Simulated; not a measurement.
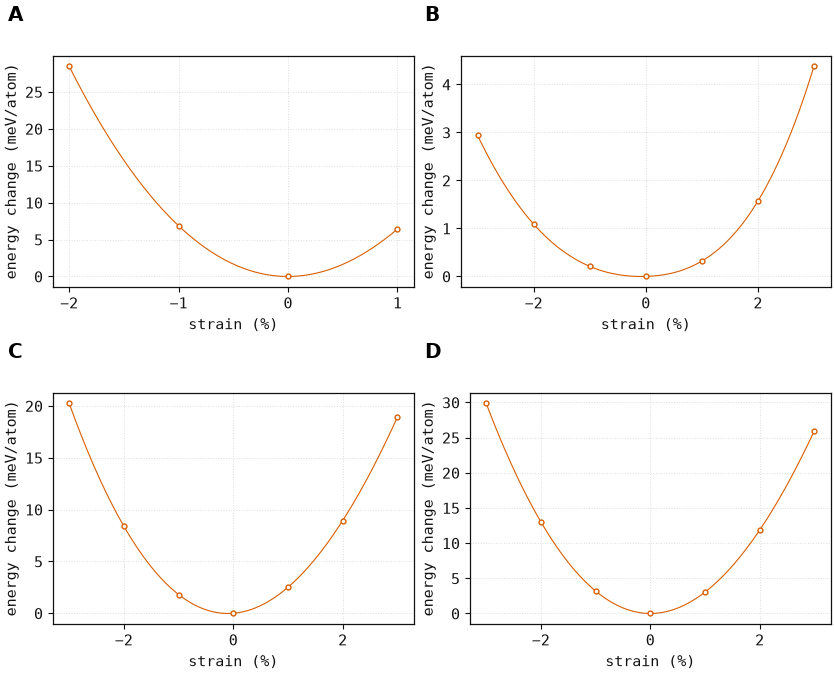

Each panel shows the energy change against strain for one of these solids: LiPb, Pm-3m (No. 221), 22.3 Å³/atom, strain kind isotropic; MoP₄, C2/c (No. 15), 16.3 Å³/atom, strain kind isotropic; Ni₂Ge, P6_3/mmc (No. 194), 11.5 Å³/atom, strain kind biaxial ab; SrMg, Pm-3m (No. 221), 37.0 Å³/atom, strain kind biaxial ab.

Computed with an electronic-structure code: energy, stress and cell of a relaxed crystal along a series of strains, atoms and what the cell freedom names relaxed within the symmetry; stress is positive in compression; plane waves with PAW datasets, Γ-centred k mesh; energies extrapolated to zero smearing. Level: r2SCAN, no spin polarisation.

Question: Which panel belongs to which solid?

Answer: A is MoP₄ (energy change from 0.00 meV/atom to 28.48 meV/atom); B is SrMg (energy change from 0.00 meV/atom to 4.38 meV/atom); C is LiPb (energy change from 0.00 meV/atom to 20.26 meV/atom); D is Ni₂Ge (energy change from 0.00 meV/atom to 29.89 meV/atom).

For LiPb, limits of the calculation: given cell holds a small stress on this mesh.

For Ni₂Ge, limits of the calculation: no spin polarisation, a magnetic state may lie lower.

Time and hardware: 25 timed runs behind this (inputs of 2 to 10 atoms) took 9.4 s to 6.7 min of wall time each (median 1.8 min), on 1 to 2 threads of various AMD EPYC, Arm Neoverse and Intel Xeon processors. The hosts were shared with other jobs. The program was a development build.
